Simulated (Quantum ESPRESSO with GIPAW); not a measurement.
# ⁸⁹Y powder pattern of Y₂CN₂O₂ at rest

Y₂CN₂O₂ in the trigonal space group P3̄m1. Shieldings were computed by the GIPAW method with PBEsol in Quantum ESPRESSO, after the atoms had been relaxed in the given cell. The plot shows what the Y site would give in a powder that doesn't spin, from the shielding tensor alone; couplings to other nuclei are left out, and 4.0 ppm of broadening is added. No reference line is used, so all values count from the isotropic shift.

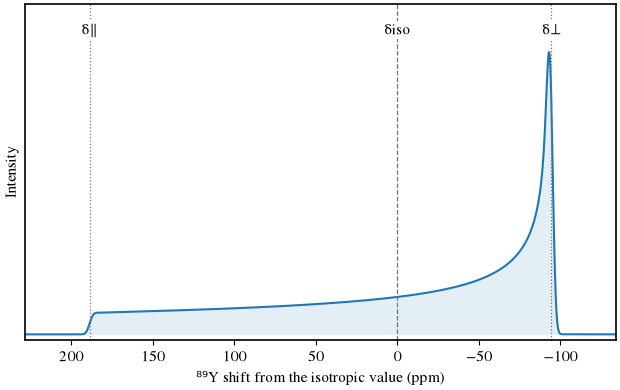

Each Y atom has four O and three N at 2.22 to 2.56 Å. Two of the three principal shifts coincide, so the pattern has one high edge at δ⊥ = −94.4 ppm, where the field lies across the unique axis, and runs out at δ∥ = 188.7 ppm, where it lies along it. Far more crystallites have the axis across the field than along it, which is why the edge at δ⊥ is the high one. The span is 283.1 ppm. Fast spinning at the magic angle would gather all this into one line at zero, the mean of the three. Whether Y₂CN₂O₂ takes this structure at room conditions isn't tested here.

Measured cost of this study's runs, whether or not they are used above (PBEsol, Y2CN2O2, 7 atoms, k-mesh 6×6×3, cutoff 55 Ry), all on 4 MPI ranks of Arm Neoverse V1, shared host:

| program | run | wall time |
| --- | --- | --- |
| Quantum ESPRESSO's pw.x | SCF | 36 s |
| Quantum ESPRESSO's gipaw.x | NMR shieldings | 6 min |

Each time is that of one step. Some steps read the files of earlier runs, which need not all be listed here.

[This study's Quantum ESPRESSO runs used a patched development version (8.0dev).]
